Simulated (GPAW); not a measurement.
# The Se K absorption edge of TaSe₂

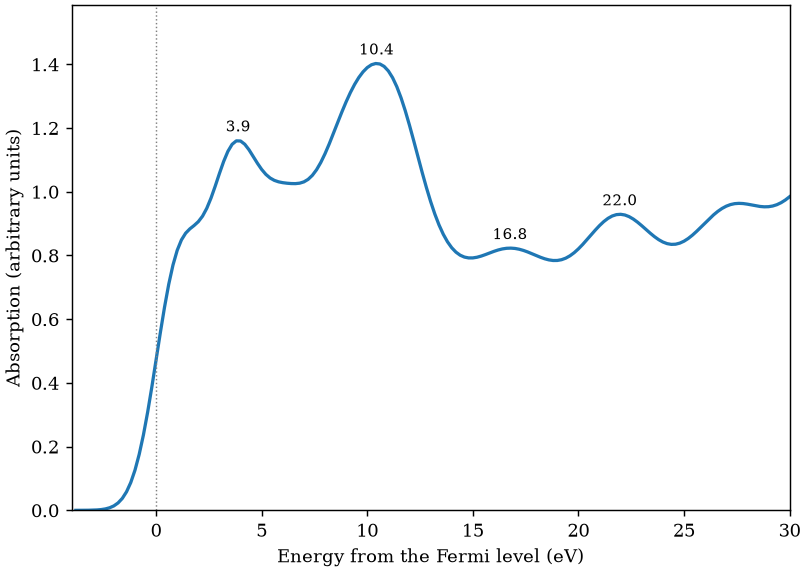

TaSe₂ (space group R3̄m, No. 166), with a = 3.437 Å and c = 19.210 Å. The nearest neighbours of the Se atom in question are three Ta at 2.55 Å. GPAW gave the spectrum, with LDA and dipole transitions into the empty bands. One of the 12 atoms of the repeated cell carries a core hole, and the excited electron sits in the lowest empty state. The lines are broadened by a Gaussian of 2.33 eV full width that widens to 3.5 eV at 25 eV.

The dipole rule lets the 1s electron go into empty p states of the Se atom alone. The curve peaks 10.4 eV above the Fermi level; further maxima stand at 3.9 eV, 16.8 eV and 22.0 eV (83 %, 59 % and 66 % of its height). Half of the greatest height is reached at 0.6 eV. With holes 6.9 Å apart the shape may not be converged with the size of the cell. TaSe₂ normally takes another structure (P6₃/mmc).

Unless a measurement is named, the values are calculated.

Wall times of the underlying runs (GPAW, LDA, TaSe2, cutoff 430 eV), all on 4 MPI ranks of Intel Xeon Platinum 8559C (Emerald Rapids), shared host:

| run | atoms | k-mesh | spectrum's k-mesh | empty bands | core hole | wall time |
| --- | --- | --- | --- | --- | --- | --- |
| SCF | 3 | 8×8×8 | – | – | – | 68 s |
| core-level spectrum | 12 | 3×3×3 | 4×4×4 | 178 | XCH | 4.3 min |
